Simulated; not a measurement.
# Preparing ScOF (P2_1/c) as a host crystal

Aim: the runs on the perfect crystal ScOF (P2_1/c) that a defect calculation needs first.

Method: plane-wave PAW DFT, PBEsol; single point of the host's primitive cell on a dense mesh, in the first sound run; inputs show where later runs differ.

### Step 1. The starting structure

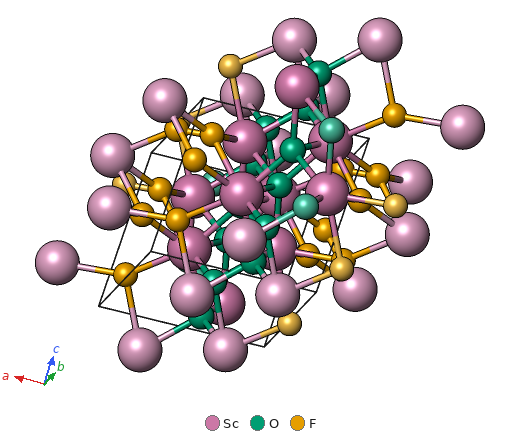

The starting structure, seen from a free direction (scandium pink, oxygen teal, fluorine orange). 1×2×1 cells are drawn. Some periodic images of atoms are drawn too.

### Step 2. Primitive cell on a dense mesh

A dense mesh gives the host's converged energy, against which the supercell's sampling is tested.

Input file dense/input.yaml:

```yaml
crystal:
  lattice:
    - [5.1537628936, 0.0, -0.005580872]
    - [0.0, 5.1244897808, 0.0]
    - [-0.899249505, 0.0, 5.1352937698]
  atoms:
    - { symbol: Sc, position: [0.69172872, 0.472020584, 0.288034661] }
    - { symbol: Sc, position: [0.30827128, 0.972020584, 0.211965339] }
    - { symbol: Sc, position: [0.30827128, 0.527979416, 0.711965339] }
    - { symbol: Sc, position: [0.69172872, 0.027979416, 0.788034661] }
    - { symbol: O, position: [0.5437008799, 0.7462066387, 0.0119435432] }
    - { symbol: O, position: [0.4562991201, 0.2462066387, 0.4880564568] }
    - { symbol: O, position: [0.4562991201, 0.2537933613, 0.9880564568] }
    - { symbol: O, position: [0.5437008799, 0.7537933613, 0.5119435432] }
    - { symbol: F, position: [0.9427333576, 0.3272621715, 0.659059923] }
    - { symbol: F, position: [0.0572666424, 0.8272621715, 0.840940077] }
    - { symbol: F, position: [0.0572666424, 0.6727378285, 0.340940077] }
    - { symbol: F, position: [0.9427333576, 0.1727378285, 0.159059923] }
basis:
  ecutwfc: 520
  xc_grid: 2
hamiltonian:
  xc: pbesol
kpoints:
  mp_grid: { grid: [6, 6, 6] }
scf:
  occupations: { method: fermi_dirac, width: 0.01 }
  max_iter: 80
```

Started as:

```sh
> dft run input.yaml --threads 4 --pin off --max-ram 7536MiB --backend cpu --events-out ev --progress --plain --runs-dir out
```

Numbers of over 12 decimals in the logs are rounded to 6 here.

The log of the run:

```text
Engine: dft, x86_64-unknown-linux-gnu
Pseudopotentials: kind: paw
Pseudopotential: Sc, paw, valence charge 11, recommended cutoff 420 eV (normal), Sc.paw
Pseudopotential: O, paw, valence charge 6, recommended cutoff 420 eV (normal), O.paw
Pseudopotential: F, paw, valence charge 7, recommended cutoff 420 eV (normal), F.paw
Functional definition: PBEsol
  exchange = pbesol_x
  correlation = pbesol_c
Crystal: 12 atoms, lattice volume = 135.599 Å³
Basis set: ecut = 520 eV, 3679 PW (Γ), exchange–correlation on 80×80×80 points (8 copies of the dense FFT grid, shifted against one another)
Bands: 60, of which v1, the nominal top of the filled ones, is band 48 counted from 1 (47 counted from 0)
Symmetry: 4 space group operations
Space group: P21/c (ITA 14), of the structure as read, at distance tolerance 5.1e-5 Å
k-points: 80 of 216
Non-local potential: Sc, projectors of the file, l = 0: 3, l = 1: 2, l = 2: 3, l = 3: 1
Non-local potential: O, projectors of the file, l = 0: 2, l = 1: 2, l = 2: 1
Non-local potential: F, projectors of the file, l = 0: 2, l = 1: 2, l = 2: 1
PAW form: soft (Blöchl's): semilocal exchange-correlation on the pseudo side does not see the compensation charge
PAW frozen core: Sc, regenerated for the run's functional, and the local potential with it (the file was generated under x = pbe(κ = 0.804, μ = 0.219515), c = pbe(β = 0.066725))
PAW frozen core: O, regenerated for the run's functional, and the local potential with it (the file was generated under x = pbe(κ = 0.804, μ = 0.219515), c = pbe(β = 0.066725))
PAW frozen core: F, regenerated for the run's functional, and the local potential with it (the file was generated under x = pbe(κ = 0.804, μ = 0.219515), c = pbe(β = 0.066725))
PAW one-centre angular grid: Sc, 590 points (default); XC on 64 Gauss nodes
PAW one-centre angular grid: O, 110 points (default); XC on 64 Gauss nodes
PAW one-centre angular grid: F, 110 points (default); XC on 64 Gauss nodes
Initial density: superposition of atomic densities (neutral atoms: chi_scale 0, normalization atom), corrected by the library's trained network
Initial wavefunctions: pseudopotential atomic-orbital guess
Functional: x = pbesol(κ = 0.804, μ = 0.123457), c = pbesol(β = 0.046)
SCF iter   1: F=—  HF=-13915.175401 eV  |F-HF|=—  |Δ(HF+E_count)|=         —  Δρ=1.67e-2  dr2=2.90e-1  ethr=1.77e-3  ⟨swp⟩=5.1  Hψ=17760  notcnv=0  defer=41
preconditioner: auto → Resta (q_TF=auto, 2.576 Å⁻¹)  ε∞=3.9  [insulator: Δε(μ)=4.357 eV  Ē_g=17.495 eV  σ=0.010 eV  W_gap=1.00  n_scr=36 (ndim 8)  ℏωp=29.9 eV  f_vac=0.064  D(μ)=0.00/eV (n_scr^D=0)  ε∞_Penn≈3.9]
SCF iter   2: F=—  HF=-13915.108247 eV  |F-HF|=—  |Δ(HF+E_count)|=   6.72e-2  Δρ=5.01e-3  dr2=2.15e-2  ethr=3.02e-4  ⟨swp⟩=2.1  Hψ=8239  notcnv=0  defer=490
SCF iter   3: F=—  HF=-13915.103822 eV  |F-HF|=—  |Δ(HF+E_count)|=   4.42e-3  Δρ=1.71e-3  dr2=2.98e-3  ethr=2.24e-5  ⟨swp⟩=2.8  Hψ=7166  notcnv=0  defer=250
automatic band count: iteration 3 solves 57 bands in place of 60: the levels show a gap, and the empty bands left out lie too high to hold charge; the band table lists the bands solved (type scf.n_extra_bands for more)
SCF iter   4: F=—  HF=-13915.103787 eV  |F-HF|=—  |Δ(HF+E_count)|=   3.58e-5  Δρ=7.40e-4  dr2=4.99e-4  ethr=3.11e-6  ⟨swp⟩=2.1  Hψ=8300  notcnv=0  defer=250
SCF iter   5: F=—  HF=-13915.103765 eV  |F-HF|=—  |Δ(HF+E_count)|=   2.16e-5  Δρ=1.96e-4  dr2=6.03e-5  ethr=5.19e-7  ⟨swp⟩=2.0  Hψ=6724  notcnv=0  defer=250
SCF iter   6: F=—  HF=-13915.103748 eV  |F-HF|=—  |Δ(HF+E_count)|=   1.67e-5  Δρ=4.27e-5  dr2=3.47e-6  ethr=6.28e-8  ⟨swp⟩=2.0  Hψ=6240  notcnv=0  defer=250
SCF iter   7: F=—  HF=-13915.103751 eV  |F-HF|=—  |Δ(HF+E_count)|=   2.99e-6  Δρ=1.05e-5  dr2=1.64e-7  ethr=3.62e-9  ⟨swp⟩=2.0  Hψ=7300  notcnv=0  defer=250
SCF iter   8: F=-13915.103751 eV  HF=-13915.103751 eV  |F-HF|=2.01e-8  |Δ(HF+E_count)|=   1.02e-7  Δρ=3.40e-6  dr2=1.88e-8  ethr=1.41e-10  ⟨swp⟩=2.1  Hψ=8725  notcnv=0
SCF 1 converged in 8 iterations: F = -13915.103751 eV  dr2 = 1.88e-8
  greatest PAW one-centre occupation: 0.998 electrons in one spin orbital (limit 2), on the Sc atom at site 3 (counted from 0), in its partial waves of l = 0
SCF converged after 8 iterations
Free energy (F): -13915.103751 eV
Harris-Foulkes:  -13915.103751 eV  (|F-HF|=2.01e-8)
Internal energy: -13915.103751 eV  (E = F + TS)
E sigma→0 (E₀):  -13915.103751 eV
Fermi energy:    9.713797 eV
--- Per-component energies (eV) ---
  E_band       = -705.613328
  E_kinetic    = 2582.084542
  E_local      = -6529.812218  (includes V_loc(G=0)·N_el)
  E_nonlocal   = 806.515444
  E_hartree    = 2301.988447
  E_xc         = -1029.137567
  E_vxc        = -1307.031311  (∫ρ·V_xc dr)
  E_paw        = -5107.243981  (= ΣΔE_a)
  E_vpaw       = -861.354341  (= ΣTr[D̂ρ^β])
  E_aug_tail   = 0.005866  (compensation charges beyond the density's cutoff)
  E_ewald      = -6940.331307
  E_core_change = 0.827022  (= ΣΔE_core)
  E_smearing   = -0.000000  (= −TS)
  E_closure    = -0.000000  (closes the sum)
  Σ components = -13915.103751   (vs F -13915.103751, Δ=0.00e0)
```

Run time: 9.4 s. Hardware: 4 threads of AMD EPYC 7R43, shared host; peak memory 1 GiB.

The column dr2 measures how far the density is from self-consistency, as an energy; F and HF (Harris–Foulkes) agree once it is small.

### Step 3. Self-consistent run

This step: plane-wave PAW DFT, PBEsol; single point of the defect-free supercell, a test of its k-points.

System of this step: ScOF (P2_1/c). The cell holds 48 atoms: 16 Sc, 16 O and 16 F. Its edges and angles: a = 9.451 Å, b = 8.407 Å, c = 9.451 Å, α = 109.8°, β = 114.3°, γ = 108.8°.

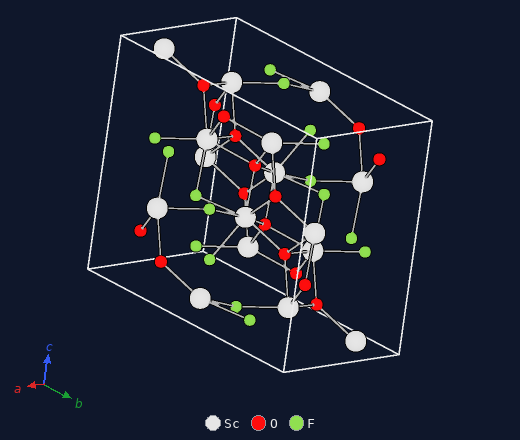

The cell of this step (scandium white, oxygen red, fluorine green).

Input file pristine.sampling/input.yaml:

```yaml
crystal:
  lattice:
    - [-6.0530123986, 5.1244897808, 5.1408746418]
    - [4.2545133886, -5.1244897808, 5.1297128978]
    - [6.0530123986, 5.1244897808, -5.1408746418]
  atoms:
    - { symbol: Sc, position: [0.3800276225, 0.4898816905, 0.581874652] }
    - { symbol: Sc, position: [0.3800276225, 0.9898816905, 0.081874652] }
    - { symbol: Sc, position: [0.8800276225, 0.4898816905, 0.081874652] }
    - { symbol: Sc, position: [0.8800276225, 0.9898816905, 0.581874652] }
    - { symbol: Sc, position: [0.0919929615, 0.2601183095, 0.140145932] }
    - { symbol: Sc, position: [0.0919929615, 0.7601183095, 0.640145932] }
    - { symbol: Sc, position: [0.5919929615, 0.2601183095, 0.640145932] }
    - { symbol: Sc, position: [0.5919929615, 0.7601183095, 0.140145932] }
    - { symbol: Sc, position: [0.1199723775, 0.0101183095, 0.418125348] }
    - { symbol: Sc, position: [0.1199723775, 0.5101183095, 0.918125348] }
    - { symbol: Sc, position: [0.6199723775, 0.0101183095, 0.918125348] }
    - { symbol: Sc, position: [0.6199723775, 0.5101183095, 0.418125348] }
    - { symbol: Sc, position: [0.4080070385, 0.2398816905, 0.859854068] }
    - { symbol: Sc, position: [0.4080070385, 0.7398816905, 0.359854068] }
    - { symbol: Sc, position: [0.9080070385, 0.2398816905, 0.359854068] }
    - { symbol: Sc, position: [0.9080070385, 0.7398816905, 0.859854068] }
    - { symbol: O, position: [0.3790750909, 0.2778222115, 0.6449537593] }
    - { symbol: O, position: [0.3790750909, 0.7778222115, 0.1449537593] }
    - { symbol: O, position: [0.8790750909, 0.2778222115, 0.1449537593] }
    - { symbol: O, position: [0.8790750909, 0.7778222115, 0.6449537593] }
    - { symbol: O, position: [0.3671315478, 0.4721777885, 0.3512528794] }
    - { symbol: O, position: [0.3671315478, 0.9721777885, 0.8512528794] }
    - { symbol: O, position: [0.8671315478, 0.4721777885, 0.8512528794] }
    - { symbol: O, position: [0.8671315478, 0.9721777885, 0.3512528794] }
    - { symbol: O, position: [0.1209249091, 0.2221777885, 0.3550462407] }
    - { symbol: O, position: [0.1209249091, 0.7221777885, 0.8550462407] }
    - { symbol: O, position: [0.6209249091, 0.2221777885, 0.8550462407] }
    - { symbol: O, position: [0.6209249091, 0.7221777885, 0.3550462407] }
    - { symbol: O, position: [0.1328684522, 0.0278222115, 0.6487471206] }
    - { symbol: O, position: [0.1328684522, 0.5278222115, 0.1487471206] }
    - { symbol: O, position: [0.6328684522, 0.0278222115, 0.1487471206] }
    - { symbol: O, position: [0.6328684522, 0.5278222115, 0.6487471206] }
    - { symbol: F, position: [0.4931610473, 0.3008966403, 0.1349977646] }
    - { symbol: F, position: [0.4931610473, 0.8008966403, 0.6349977646] }
    - { symbol: F, position: [0.9931610473, 0.3008966403, 0.6349977646] }
    - { symbol: F, position: [0.9931610473, 0.8008966403, 0.1349977646] }
    - { symbol: F, position: [0.3341011243, 0.4491033597, 0.942264407] }
    - { symbol: F, position: [0.3341011243, 0.9491033597, 0.442264407] }
    - { symbol: F, position: [0.8341011243, 0.4491033597, 0.442264407] }
    - { symbol: F, position: [0.8341011243, 0.9491033597, 0.942264407] }
    - { symbol: F, position: [0.0068389527, 0.1991033597, 0.8650022354] }
    - { symbol: F, position: [0.0068389527, 0.6991033597, 0.3650022354] }
    - { symbol: F, position: [0.5068389527, 0.1991033597, 0.3650022354] }
    - { symbol: F, position: [0.5068389527, 0.6991033597, 0.8650022354] }
    - { symbol: F, position: [0.1658988757, 0.0508966403, 0.057735593] }
    - { symbol: F, position: [0.1658988757, 0.5508966403, 0.557735593] }
    - { symbol: F, position: [0.6658988757, 0.0508966403, 0.557735593] }
    - { symbol: F, position: [0.6658988757, 0.5508966403, 0.057735593] }
basis:
  ecutwfc: 520
  xc_grid: 2
hamiltonian:
  xc: pbesol
kpoints:
  mp_grid: { grid: [1, 1, 1] }
scf:
  occupations: { method: fermi_dirac, width: 0.01 }
  max_iter: 80
```

The log of the run:

```text
[...]
Crystal: 48 atoms, lattice volume = 542.398 Å³
Basis set: ecut = 520 eV, 14615 PW (Γ), exchange–correlation on 144×128×144 points (8 copies of the dense FFT grid, shifted against one another)
Bands: 240, of which v1, the nominal top of the filled ones, is band 192 counted from 1 (191 counted from 0)
Symmetry: 16 space group operations
[...]
k-points: 1
[...]
SCF iter   1: F=—  HF=-55660.543612 eV  |F-HF|=—  |Δ(HF+E_count)|=         —  Δρ=1.64e-2  dr2=1.12e0  ethr=1.77e-3  ⟨swp⟩=5.0  Hψ=855  notcnv=0  defer=20
[...]
SCF iter   7: F=-55660.267024 eV  HF=-55660.267023 eV  |F-HF|=2.94e-7  |Δ(HF+E_count)|=   1.06e-5  Δρ=9.42e-6  dr2=5.30e-7  ethr=1.41e-10  ⟨swp⟩=2.0  Hψ=603  notcnv=0
SCF 1 converged in 7 iterations: F = -55660.267024 eV  dr2 = 5.30e-7
[...]
SCF converged after 7 iterations
Free energy (F): -55660.267024 eV
[...]
Internal energy: -55660.267024 eV  (E = F + TS)
E sigma→0 (E₀):  -55660.267024 eV
Fermi energy:    9.757162 eV
[...]
```

Run time: 3.2 s. Hardware: 4 threads; peak memory 0.94 GiB.

Numbers from this step:

```
energy over dense mesh : 0.003083 eV/atom
```

(Part 1 of 3 ends here.)

[Logs are printed without paths, hosts, clocks, repeated set-up lines and the standing remarks that a program may print on its own settings, such as how far it seeks lower states.]

[Hosts, paths, dates, database ids (printed as entryN), source tags and the programs' standing remarks are cut or masked in the printed files.]

[Runs of the host that timed out are not shown.]

[For some hosts the program warned that the k-mesh of the response run may be too coarse for force constants and the static dielectric constant; such warnings are not always shown.]
